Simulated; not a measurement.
# Structure of TlCl₃

TlCl₃ in the monoclinic space group C2/m, with a = 6.649 Å, b = 11.493 Å, c = 6.635 Å and β = 108.4°. The picture shows the structure after relaxing cell and atoms with PBEsol.

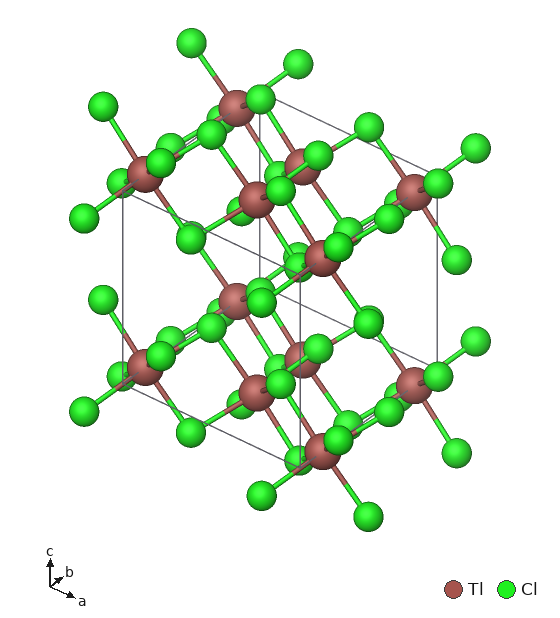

The frame is the conventional cell. Atoms beyond the cell are drawn where they complete the neighbours of those inside.

Around each Tl lie six Cl, at the corners of an octahedron, 2.61 Å away. The TlCl₆ octahedra share edges with one another. Each Cl is bound to two Tl. The bonds drawn link the atoms into layers; none run from one layer to the next.

With 4 formula units in a cell of 481.1 Å³ the density is 4.29 g/cm³. The run says nothing on whether this crystal structure is the stable one.

The run (cell relaxation, PBEsol, TlCl3, 8 atoms, k-mesh 5×5×5, cutoff 420 eV) took 1.8 min on 1 thread of Arm Neoverse V2, shared host.
